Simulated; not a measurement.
# The crystal structure of Rb₂MoO₄

Rb₂MoO₄, monoclinic, space group C2/m (No. 12), with a = 12.853 Å, b = 6.230 Å, c = 7.841 Å and β = 115.5°. Cell and atoms were relaxed with r²SCAN.

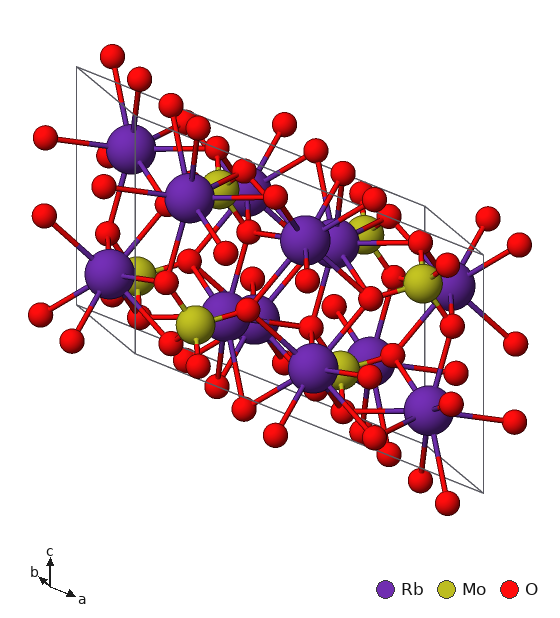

Thin lines mark the conventional cell. Atoms beyond the cell are drawn where they complete the neighbours of those inside.

**How many O atoms surround each Rb, and how far away?** Eight O, 2.83–3.29 Å away.

**By how many O atoms is Mo surrounded, and in which shape?** Four O, at the corners of a tetrahedron, 1.77–1.78 Å away.

**And seen from O: to which atoms is it bound?** To one Mo and four Rb.

The run says nothing on whether this crystal structure is the stable one.

The run (cell relaxation, r2SCAN, Rb2MoO4, 14 atoms, k-mesh 5×5×4, cutoff 500 eV) took 19 min on 1 thread of Arm Neoverse N1, shared host.
